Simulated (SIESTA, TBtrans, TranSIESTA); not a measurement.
# H2 between adatoms on two Pt(111) faces, 3 x 3 cell (relaxed at zero bias, lead layers held): electron transport, part 3 of 4

The experiment to be met: platinum break junctions in hydrogen at 4.2 K show a sharp histogram peak just below 1 G0, assigned to one H2 molecule in the contact (Measurement of the conductance of a hydrogen molecule (2002), arXiv cond-mat/0208407). A study of how the conductance of H2 between adatoms on two Pt(111) faces, 3 x 3 cell (relaxed at zero bias, lead layers held) changes with the level of theory. The current runs along the third cell vector; the first and last atoms are layers of the leads.

SIESTA 5.4.2, TBtrans 5.4.2 and TranSIESTA 5.4.2; PBE, numerical atomic orbitals (SZP), PseudoDojo norm-conserving files converted to PSML; other levels are named step by step (the session's first sound run).

So far, conductance (G₀): step 5 (T(E) at 0 V, case PBE, SZP, periodic) 0.901; step 7 (case basis SZ) 0.971. Also open channels of the lead: step 5 16.2.

## Step 8: The junction at zero bias, case basis DZP

This step: PBE, numerical atomic orbitals (DZP), PseudoDojo norm-conserving files converted to PSML; periodic run of the junction (SIESTA 5.4.2).

Changed here: basis DZP. A smaller basis is cheaper as a rule and a larger one more complete; the conductance shows what that is worth. The electrode was run again at this level first.

DEV.fdf reads:

```
SystemLabel DEV
NumberOfAtoms 76
NumberOfSpecies 2
%block ChemicalSpeciesLabel
  1 78 Pt
  2 1 H
%endblock ChemicalSpeciesLabel
LatticeConstant 1.0 Ang
%block LatticeVectors
  8.421642 0.000000 0.000000
  4.210821 7.293356 0.000000
  0.000000 0.000000 24.570309
%endblock LatticeVectors
AtomicCoordinatesFormat Ang
%block AtomicCoordinatesAndAtomicSpecies
  0.000000 0.000000 1.146040 1
  1.403607 2.431119 1.146040 1
  2.807214 4.862237 1.146040 1
  2.807214 0.000000 1.146040 1
  4.210821 2.431119 1.146040 1
  5.614428 4.862237 1.146040 1
  5.614428 0.000000 1.146040 1
  7.018035 2.431119 1.146040 1
  8.421642 4.862237 1.146040 1
  1.403607 0.810373 3.438121 1
  2.807214 3.241491 3.438121 1
  4.210821 5.672610 3.438121 1
  4.210821 0.810373 3.438121 1
  5.614428 3.241491 3.438121 1
  7.018035 5.672610 3.438121 1
  7.018035 0.810373 3.438121 1
  8.421642 3.241491 3.438121 1
  9.825249 5.672610 3.438121 1
  2.807214 1.620746 5.730201 1
  4.210821 4.051864 5.730201 1
  5.614428 6.482983 5.730201 1
  5.614428 1.620746 5.730201 1
  7.018035 4.051864 5.730201 1
  8.421642 6.482983 5.730201 1
  8.421642 1.620746 5.730201 1
  9.825249 4.051864 5.730201 1
  11.228856 6.482983 5.730201 1
  4.210812 2.431114 7.744647 1
  4.210824 2.431121 9.395677 2
  4.210818 2.431117 10.590419 2
  4.210830 2.431124 12.241331 1
  1.403607 0.810373 14.255946 1
  2.807214 3.241491 14.255946 1
  4.210821 5.672610 14.255946 1
  4.210821 0.810373 14.255946 1
  5.614428 3.241491 14.255946 1
  7.018035 5.672610 14.255946 1
  7.018035 0.810373 14.255946 1
  8.421642 3.241491 14.255946 1
  9.825249 5.672610 14.255946 1
  2.807214 1.620746 16.548027 1
  4.210821 4.051864 16.548027 1
  5.614428 6.482983 16.548027 1
  5.614428 1.620746 16.548027 1
  7.018035 4.051864 16.548027 1
  8.421642 6.482983 16.548027 1
  8.421642 1.620746 16.548027 1
  9.825249 4.051864 16.548027 1
  11.228856 6.482983 16.548027 1
  0.000000 0.000000 18.840108 1
  1.403607 2.431119 18.840108 1
  2.807214 4.862237 18.840108 1
  2.807214 0.000000 18.840108 1
  4.210821 2.431119 18.840108 1
  5.614428 4.862237 18.840108 1
  5.614428 0.000000 18.840108 1
  7.018035 2.431119 18.840108 1
  8.421642 4.862237 18.840108 1
  1.403607 0.810373 21.132188 1
  2.807214 3.241491 21.132188 1
  4.210821 5.672610 21.132188 1
  4.210821 0.810373 21.132188 1
  5.614428 3.241491 21.132188 1
  7.018035 5.672610 21.132188 1
  7.018035 0.810373 21.132188 1
  8.421642 3.241491 21.132188 1
  9.825249 5.672610 21.132188 1
  2.807214 1.620746 23.424269 1
  4.210821 4.051864 23.424269 1
  5.614428 6.482983 23.424269 1
  5.614428 1.620746 23.424269 1
  7.018035 4.051864 23.424269 1
  8.421642 6.482983 23.424269 1
  8.421642 1.620746 23.424269 1
  9.825249 4.051864 23.424269 1
  11.228856 6.482983 23.424269 1
%endblock AtomicCoordinatesAndAtomicSpecies
XC.Functional GGA
XC.Authors PBE
PAO.BasisSize DZP
PAO.EnergyShift 0.01 Ry
PAO.SplitNorm 0.15
Mesh.Cutoff 300 Ry
ElectronicTemperature 300 K
Spin non-polarized
MaxSCFIterations 200
SCF.MustConverge true
SCF.DM.Tolerance 0.0001
SCF.H.Tolerance 0.001 eV
SCF.Mixer.Method Pulay
SCF.Mixer.Weight 0.05
SCF.Mixer.History 10
WriteMullikenPop 1
%block kgrid.MonkhorstPack
  4 0 0 0.0
  0 4 0 0.0
  0 0 2 0.0
%endblock kgrid.MonkhorstPack
%block TS.Elecs
  Left
  Right
%endblock TS.Elecs
%block TS.Elec.Left
  HS ELEC.TSHS
  chemical-potential Left
  semi-inf-direction -A3
  electrode-position 1
  bulk false
  Eta 0.0001 eV
  Out-of-core true
  tbt.Out-of-core false
%endblock TS.Elec.Left
%block TS.Elec.Right
  HS ELEC.TSHS
  chemical-potential Right
  semi-inf-direction +A3
  electrode-position end -1
  bulk false
  Eta 0.0001 eV
  Out-of-core true
  tbt.Out-of-core false
%endblock TS.Elec.Right
%block TS.ChemPots
  Left
  Right
%endblock TS.ChemPots
%block TS.ChemPot.Left
  mu V/2
  contour.eq
    begin
      C-Left
      T-Left
    end
%endblock TS.ChemPot.Left
%block TS.Contour.C-Left
  part circle
  from -120.0 eV + V/2 to -10 kT + V/2
  points 40
  method g-legendre
%endblock TS.Contour.C-Left
%block TS.Contour.T-Left
  part tail
  from prev to inf
  points 10
  method g-fermi
%endblock TS.Contour.T-Left
%block TS.ChemPot.Right
  mu -V/2
  contour.eq
    begin
      C-Right
      T-Right
    end
%endblock TS.ChemPot.Right
%block TS.Contour.C-Right
  part circle
  from -120.0 eV - V/2 to -10 kT - V/2
  points 40
  method g-legendre
%endblock TS.Contour.C-Right
%block TS.Contour.T-Right
  part tail
  from prev to inf
  points 10
  method g-fermi
%endblock TS.Contour.T-Right
TS.Elecs.Neglect.Principal true
TS.Contours.Eq.Pole 2.5 eV
%block TS.Contours.nEq
  neq
%endblock TS.Contours.nEq
%block TS.Contour.nEq.neq
  part line
  from -|V|/2 - 5 kT to |V|/2 + 5 kT
  delta 0.02 eV
  method mid-rule
%endblock TS.Contour.nEq.neq
SaveElectrostaticPotential true
DM.UseSaveDM true
SolutionMethod diagon
TS.HS.Save true
```

Command:

```sh
> OMP_NUM_THREADS=1 mpirun -n 8 siesta DEV.fdf > dzp.scf0.out
```

Output:

```text
[...]
initatomlists: Number of atoms, orbitals, and projectors:     76  1416  2378
siesta: k-grid: Number of k-points = 23
Attempting to read DM from file... Failed...
InitMesh: MESH = 80 x 80 x 256 = 1638400
[...]
iscf     Eharris(eV)        E_KS(eV)     FreeEng(eV)     dDmax    Ef(eV) dHmax(eV)
[...]
scf:   30  -262898.339361  -262898.339371  -262898.692313  0.000047 -2.852129  0.002525
   scf:   31  -262898.339380  -262898.339375  -262898.692314  0.000042 -2.852301  0.001700
   scf:   32  -262898.339386  -262898.339381  -262898.692316  0.000055 -2.852474  0.001129
   scf:   33  -262898.339409  -262898.339395  -262898.692317  0.000082 -2.852713  0.000616
[...]
SCF Convergence by DM+H criterion
max |DM_out - DM_in|         :     0.0000820367
max |H_out - H_in|      (eV) :     0.0006160960
SCF cycle converged after 33 iterations
siesta:         Total = -262898.339395
siesta:         Fermi =      -2.852713
dhscf: Vacuum level (max, mean) =    2.409255    2.366396 eV
Job completed
```

Run time: 44 min. Hardware: 8 MPI ranks of Arm Neoverse N1, shared host; peak memory 2.3 GiB.

The largest force on an atom between the electrode layers is 1.1 eV/Å; atoms there that the relaxation held count too.

## Step 9: T(E) at 0 V, case basis DZP

This step: PBE, numerical atomic orbitals (DZP), PseudoDojo norm-conserving files converted to PSML; Hamiltonian of the periodic cell between leads' self-energies (TBtrans 5.4.2).

TBT.fdf reads:

```
TS.Voltage 0 eV
TBT.HS DEV.TSHS
%block TBT.k
  4 0 0 0.0
  0 4 0 0.0
  0 0 1 0.0
%endblock TBT.k
%block TBT.Contour.line
  from -1.02 eV to 1.02 eV
  delta 0.04 eV
  method mid-rule
%endblock TBT.Contour.line
TBT.T.Bulk true
TBT.DOS.Gf true
TBT.T.Eig 5
TBT.Elecs.Eta 0.0001 eV
%include DEV.fdf
```

Command:

```sh
> OMP_NUM_THREADS=1 mpirun -n 8 tbtrans TBT.fdf > dzp.tbt0.out
```

Output:

```text
[set-up: chosen lines alone; mixer, timer, moment and ruler lines and repeats of a warning are left out throughout]
                           *  WELCOME TO TBtrans  *
reinit: Reading from file TBT.fdf
reinit: System Label: DEV
tbt: Number of transport k-points = 10
tbt: Electronic temperature (reference)             =  300.0000 K
tbt: No applied bias
tbt:           >> Electrodes <<
tbt: >> Left
tbt:   Chemical shift                               =    0.000000 eV
tbt:   Electronic temperature                       =  300.000000 K
[...]
tbt:   Electronic temperature                       =  300.000000 K
tbt:   Electrode self-energy imaginary Eta          =  0.1000E-03 eV
ts:              >> TBtrans contour <<
 Left principal cell is perfect!
 Right principal cell is perfect!
Region (22): [A]-device
  [ 28 -- 49 ]
  [ 1 -- 27 ]
  [ 28 -- 31 ]
  [ 50 -- 76 ]
  [ 31 -- 49 ]
Region (2): [TRI] device region
tbt: [memory] sum of electrode and sparse: 60.686 MB
tbt: Estimated file size of DEV.TBT.nc: 2.784 MB
[...]
Currents (ensure entire Fermi function window):
Left -> Right, V [V] / I [A]:  0.00000     V /  0.00000     A
Left -> Right, V [V] / P [W]:  0.00000     V /  0.00000     W
```

Elapsed: 25 min, on 8 MPI ranks; peak memory 1.4 GiB.

One spin. Transmission against energy, zero at the Fermi level:

```
energy (eV)  transmission
     -1.000         0.438
     -0.880         0.325
     -0.800         0.698
     -0.760         0.642
     -0.640         0.617
     -0.520         0.654
     -0.400         0.818
     -0.280         0.996
     -0.160         0.927
     -0.040         0.916
      0.000         0.912
      0.040         0.919
      0.160         0.921
      0.280         0.944
      0.400         0.949
      0.520         0.945
      0.600         0.957
      0.640         0.950
      0.760         0.893
      0.880         0.862
      1.000         0.830
```

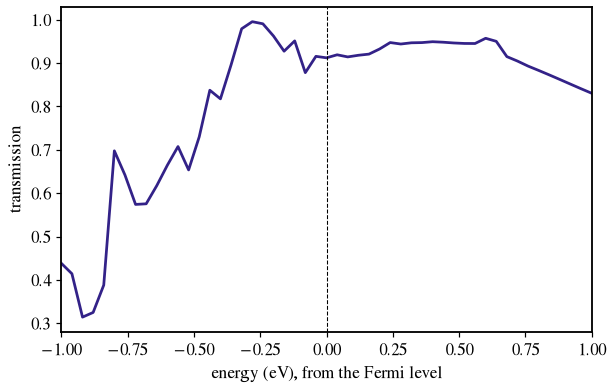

Transmission against energy.

The conductance is 0.913 G0, 1.3 % over that of the case PBE, SZP, periodic. The largest eigenchannels at the Fermi level pass 0.89 and 0.015 (means over the transverse mesh).

## Step 10: The junction at zero bias, case functional LDA

This step: LDA, numerical atomic orbitals (SZP), PseudoDojo norm-conserving files converted to PSML; periodic run of the junction (SIESTA 5.4.2).

Changed here: functional LDA. The functional moves the levels of the channel against the Fermi level. The electrode was run again at this level first.

Edit DEV.fdf of step 8 so:

```diff
@@ -92,5 +92,5 @@
 %endblock AtomicCoordinatesAndAtomicSpecies
-XC.Functional GGA
-XC.Authors PBE
-PAO.BasisSize DZP
+XC.Functional LDA
+XC.Authors PW92
+PAO.BasisSize SZP
 PAO.EnergyShift 0.01 Ry
```

Command:

```sh
> OMP_NUM_THREADS=1 mpirun -n 8 siesta DEV.fdf > lda.scf0.out
```

Output:

```text
[...]
initatomlists: Number of atoms, orbitals, and projectors:     76   970  2378
siesta: k-grid: Number of k-points = 23
Attempting to read DM from file... Failed...
InitMesh: MESH = 80 x 80 x 256 = 1638400
[...]
iscf     Eharris(eV)        E_KS(eV)     FreeEng(eV)     dDmax    Ef(eV) dHmax(eV)
[...]
scf:   30  -263065.666489  -263065.666496  -263066.022354  0.000026 -3.268615  0.001336
   scf:   31  -263065.666499  -263065.666497  -263066.022356  0.000042 -3.268631  0.001264
   scf:   32  -263065.666500  -263065.666499  -263066.022357  0.000029 -3.268639  0.001020
   scf:   33  -263065.666496  -263065.666498  -263066.022357  0.000019 -3.268610  0.000938
[...]
SCF Convergence by DM+H criterion
max |DM_out - DM_in|         :     0.0000193889
max |H_out - H_in|      (eV) :     0.0009375093
SCF cycle converged after 33 iterations
siesta:         Total = -263065.666498
siesta:         Fermi =      -3.268610
dhscf: Vacuum level (max, mean) =    2.300978    2.263861 eV
Job completed
```

Run time: 18 min. Hardware: 8 MPI ranks; peak memory 2 GiB.

The largest force on an atom between the electrode layers is 1.1 eV/Å; atoms there that the relaxation held count too.

## Step 11: T(E) at 0 V, case functional LDA

This step: LDA, numerical atomic orbitals (SZP), PseudoDojo norm-conserving files converted to PSML; Hamiltonian of the periodic cell between leads' self-energies (TBtrans 5.4.2).

TBT.fdf is that of step 9.

Command:

```sh
> OMP_NUM_THREADS=1 mpirun -n 8 tbtrans TBT.fdf > lda.tbt0.out
```

Output:

```text
[set-up: chosen lines alone; mixer, timer, moment and ruler lines and repeats of a warning are left out throughout]
                           *  WELCOME TO TBtrans  *
reinit: Reading from file TBT.fdf
reinit: System Label: DEV
tbt: Number of transport k-points = 10
tbt: Electronic temperature (reference)             =  300.0000 K
tbt: No applied bias
tbt:           >> Electrodes <<
tbt: >> Left
tbt:   Chemical shift                               =    0.000000 eV
tbt:   Electronic temperature                       =  300.000000 K
[...]
tbt:   Electronic temperature                       =  300.000000 K
tbt:   Electrode self-energy imaginary Eta          =  0.1000E-03 eV
ts:              >> TBtrans contour <<
 Left principal cell is perfect!
 Right principal cell is perfect!
Region (22): [A]-device
  [ 28 -- 49 ]
  [ 1 -- 27 ]
  [ 28 -- 30 ]
  [ 50 -- 76 ]
  [ 31 -- 49 ]
Region (2): [TRI] device region
tbt: [memory] sum of electrode and sparse: 32.552 MB
tbt: Estimated file size of DEV.TBT.nc: 1.914 MB
[...]
Currents (ensure entire Fermi function window):
Left -> Right, V [V] / I [A]:  0.00000     V /  0.00000     A
Left -> Right, V [V] / P [W]:  0.00000     V /  0.00000     W
```

Wall time 8.2 min (8 MPI ranks); peak memory 0.84 GiB.

One spin. Table of transmission by energy, zero at the Fermi level:

```
energy (eV)  transmission
     -1.000         0.446
     -0.960         0.469
     -0.920         0.350
     -0.800         0.706
     -0.720         0.597
     -0.600         0.660
     -0.520         0.718
     -0.400         0.827
     -0.320         0.987
     -0.280          1.00
     -0.200         0.973
     -0.120         0.953
      0.000         0.910
      0.120         0.905
      0.200         0.923
      0.320         0.938
      0.400         0.947
      0.480         0.950
      0.600         0.953
      0.680         0.977
      0.720         0.924
      0.800         0.898
      0.880         0.878
      1.000         0.847
```

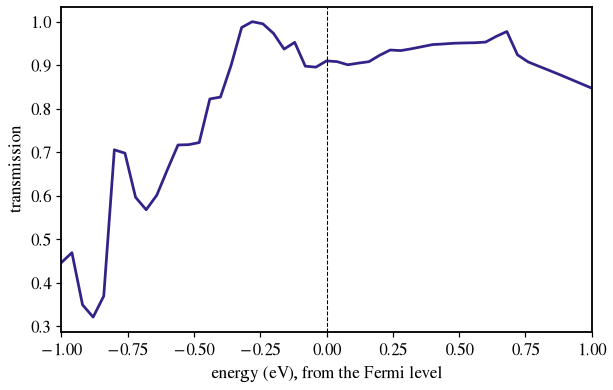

Transmission, plotted against energy.

The conductance is 0.906 G0, within 0.5 % of that of the case PBE, SZP, periodic. The largest eigenchannels at the Fermi level pass 0.88 and 0.017 (means over the transverse mesh).

## Step 12: T(E) at 0 V, case transverse k mesh 1×1

This step: PBE, numerical atomic orbitals (SZP), PseudoDojo norm-conserving files converted to PSML; Hamiltonian of the periodic cell between leads' self-energies (TBtrans 5.4.2).

Changed here: transverse k mesh 1×1. Tunnelling and scattering vary across the zone, so the transverse mesh is tested.

Edit TBT.fdf of step 11 so:

```diff
@@ -3,4 +3,4 @@
 %block TBT.k
-  4 0 0 0.0
-  0 4 0 0.0
+  1 0 0 0.0
+  0 1 0 0.0
   0 0 1 0.0
```

Command:

```sh
> OMP_NUM_THREADS=1 mpirun -n 8 tbtrans TBT.fdf > gamma.tbt0.out
```

Output:

```text
[set-up: chosen lines alone; mixer, timer, moment and ruler lines and repeats of a warning are left out throughout]
                           *  WELCOME TO TBtrans  *
reinit: Reading from file TBT.fdf
reinit: System Label: DEV
tbt: Number of transport k-points = 1
tbt: Electronic temperature (reference)             =  300.0000 K
tbt: No applied bias
tbt:           >> Electrodes <<
tbt: >> Left
tbt:   Chemical shift                               =    0.000000 eV
tbt:   Electronic temperature                       =  300.000000 K
[...]
tbt:   Electronic temperature                       =  300.000000 K
tbt:   Electrode self-energy imaginary Eta          =  0.1000E-03 eV
ts:              >> TBtrans contour <<
 Left principal cell is perfect!
 Right principal cell is perfect!
Region (22): [A]-device
  [ 28 -- 49 ]
  [ 1 -- 27 ]
  [ 28 -- 31 ]
  [ 50 -- 76 ]
  [ 31 -- 49 ]
Region (2): [TRI] device region
tbt: [memory] sum of electrode and sparse: 32.559 MB
tbt: Estimated file size of DEV.TBT.nc: 205.766 kB
[...]
Currents (ensure entire Fermi function window):
Left -> Right, V [V] / I [A]:  0.00000     V /  0.00000     A
Left -> Right, V [V] / P [W]:  0.00000     V /  0.00000     W
```

The job ended after 51 s (8 MPI ranks; peak memory 0.83 GiB).

One spin. The transmission by energy, zero at the Fermi level:

```
energy (eV)  transmission
     -1.000        0.0793
     -0.880         0.115
     -0.760         0.298
     -0.640         0.648
     -0.520         0.864
     -0.400          1.02
     -0.280         0.899
     -0.160         0.827
     -0.040         0.528
      0.000         0.471
      0.040         0.429
      0.160         0.315
      0.280         0.231
      0.400         0.195
      0.520         0.200
      0.640         0.410
      0.680         0.843
      0.760        0.0758
      0.880       0.00217
      1.000       0.00185
```

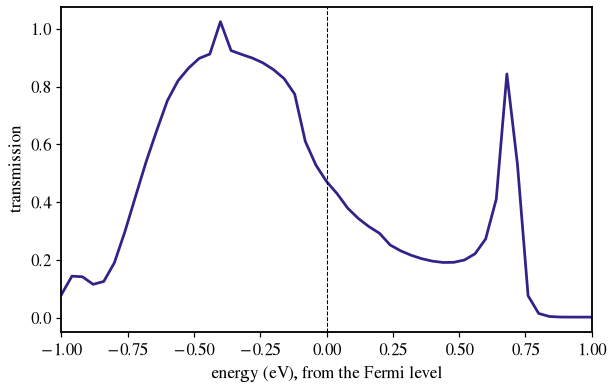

Transmission, plotted against energy.

The conductance is 0.481 G0, 0.53 times that of the case PBE, SZP, periodic. The largest eigenchannels at the Fermi level pass 0.44, 0.015 and 0.015. By hand: Mott's formula S = −(π²k²T/3e) d ln T/dE has the factor 7.33 µV/K × eV at 300 K; T(−0.05 eV) = 0.5485 and T(+0.05 eV) = 0.4165 give a slope of -2.75 per eV and S ≈ 20.2 µV/K, against 22.3 from the full integral.

## Step 13: Self-consistent junction, 0 V

This step: PBE, numerical atomic orbitals (SZP), PseudoDojo norm-conserving files converted to PSML; open system by non-equilibrium Green functions (TranSIESTA 5.4.2).

Changed here: open boundaries. A periodic run needs no contour and no self-energies in its cycle; at zero bias it agrees with the open one where the leads screen well.

Edit DEV.fdf of step 10 so:

```diff
@@ -92,4 +92,4 @@
 %endblock AtomicCoordinatesAndAtomicSpecies
-XC.Functional LDA
-XC.Authors PW92
+XC.Functional GGA
+XC.Authors PBE
 PAO.BasisSize SZP
@@ -102,4 +102,6 @@
 SCF.MustConverge true
-SCF.DM.Tolerance 0.0001
-SCF.H.Tolerance 0.001 eV
+SCF.DM.Tolerance 0.002
+SCF.H.Tolerance 0.03 eV
+TS.SCF.DM.Tolerance 0.0001
+TS.SCF.H.Tolerance 2.205e-04 Ry
 SCF.Mixer.Method Pulay
@@ -194,3 +196,5 @@
 DM.UseSaveDM true
-SolutionMethod diagon
-TS.HS.Save true
+SolutionMethod transiesta
+TS.Voltage 0 eV
+TS.SCF.dQ.Converge false
+TS.Contours.nEq.Eta 0.005 eV
```

Command:

```sh
> OMP_NUM_THREADS=1 mpirun -n 8 siesta DEV.fdf > open.scf0.out
```

Output:

```text
[...]
initatomlists: Number of atoms, orbitals, and projectors:     76   970  2378
siesta: k-grid: Number of k-points = 23
ts: Voltage                                         =    0.0000 Volts
Attempting to read DM, EDM from TSDE file... Failed...
Attempting to read DM from file... Failed...
InitMesh: MESH = 80 x 80 x 256 = 1638400
[...]
iscf     Eharris(eV)        E_KS(eV)     FreeEng(eV)     dDmax    Ef(eV) dHmax(eV)
ts-scf:    1  -262927.343774  -262929.328652  -262929.328652  0.014292 -3.448932  5.326122
ts-q:   348.244   483.695     1.020   473.378     5.569 -0.171E+02
ts-scf:    2  -261360.100680  -262514.270087  -262514.270087  0.201053 -3.448932 75.920271
ts-q:   357.111   480.127     1.045   481.264     5.009 -0.444E+01
ts-scf:    3  -262871.742502  -262904.941244  -262904.941244  0.163590 -3.448932 10.336680
ts-q:   358.341   482.856     1.020   480.683     4.977 -0.112E+01
ts-scf:    4  -262938.237154  -262925.447222  -262925.447222  0.040074 -3.448932  1.306857
[...]
Total charge                  [Q]  :   1330.69148
Excess charge                [dQ]  : -3.30852E+00
siesta:         Total = -262873.085624
siesta:         Fermi =      -3.448932
dhscf: Vacuum level (max, mean) =    3.315732    3.200378 eV
Job completed
```

Run time: 32 min. Hardware: 8 MPI ranks; peak memory 2.3 GiB.

The run finished with changed settings (negf = true); it serves as a test.

The cycle met its tolerances with 3.3 electrons missing, so this case is not a sound solution and its transmission is not used. The charge balance is the check that shows it.

(Part 3 of 4 ends here.)

[Logs are printed without paths, hosts, clocks, repeated set-up lines and the standing remarks that a program may print on its own settings, such as how far it seeks lower states.]

[Hosts, paths, dates, database ids (printed as entryN), source tags and the programs' standing remarks are cut or masked in the printed files.]

[The hand estimate by Mott's formula is printed only where it lies within 25 % of the full integral.]
